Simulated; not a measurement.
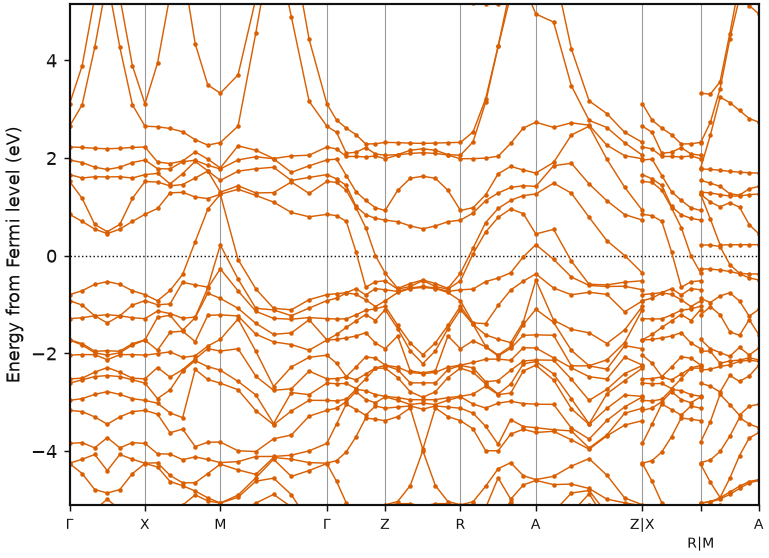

Band structure. Energies are counted from the Fermi level. The path has few k points, so lines between them are rough.

Question: Which Bravais lattice do the labels of the path belong to?

Answer: A primitive tetragonal lattice: the path Γ–X–M–Γ–Z–R–A–Z|X–R|M–A runs through the special points of its Brillouin zone.

Input of the run:

```
crystal:
  lattice:
    - [2.8300008367, 0.0, 0.0]
    - [0.0, 5.6600016734, 0.0]
    - [0.0, 0.0, 3.6600010822]
  atoms:
    - { symbol: Mn, position: [0.0, 0.0, 0.0], spin: 4.06 }
    - { symbol: Pt, position: [0.5, 0.25, 0.5] }
    - { symbol: Mn, position: [0.0, 0.5, 0.0], spin: -4.06 }
    - { symbol: Pt, position: [0.5, 0.75, 0.5] }
basis:
  ecutwfc: 420
  ecutrho_ratio: 4
kpoints:
  mp_grid: { grid: [10, 6, 8] }
  band_path:
    path:
      - [[0.0, 0.0, 0.0], [0.0, 1.0, 0.0], [0.5, 1.0, 0.0], [0.0, 0.0, 0.0], [0.0, 0.0, 0.5], [0.0, 1.0, 0.5], [0.5, 1.0, 0.5], [0.0, 0.0, 0.5]]
      - [[0.0, 1.0, 0.0], [0.0, 1.0, 0.5]]
      - [[0.5, 1.0, 0.0], [0.5, 1.0, 0.5]]
    npoints: 6
hamiltonian:
  xc: pbe
scf:
  occupations: { method: gaussian, width: 0.05 }
  lower_state_search: "off"
output:
  forces: true
  stress: true
  eigenvalues: true
  populations: true
  eigenstates:
    nscf_kmesh: { grid: [10, 6, 8] }
    top_band: c70
    exchange_couplings: { magnetic: [{ site: 0 }, { site: 2 }] }
    magnetocrystalline_anisotropy: {}
magnetization:
  spin_polarized: true
checkpoint:
  read: start.run
  write: ck
  compress: false
  write_wavefunctions: false
  write_every: 100000
```

Launched with:
```bash
dft run input.yaml --threads 4 --pin off --max-ram 9216MiB --backend cpu --events-out ev --progress --plain --runs-dir out
```

Question: Is there a gap at the Fermi level?

Answer: A metal: bands cross the Fermi level along this path.

Question: The run is spin-polarised and the atoms carry moments, yet one set of bands shows. Why?

Answer: The order is antiferromagnetic: the moments cancel, and along this path the two spins have the same bands.

Question: Which levels at X lie nearest to the Fermi level?

Answer: At X the nearest levels lie 0.80 eV below and 0.85 eV above the Fermi level.

Spin-orbit coupling is left out, which matters for Pt.

Run time: the PBE single point behind this (4 atoms in its input) took 9.5 min of wall time on 4 threads of Arm Neoverse V1, with a peak memory of 1.6 GiB. The host was shared, so the time is rough. The program was a development build.
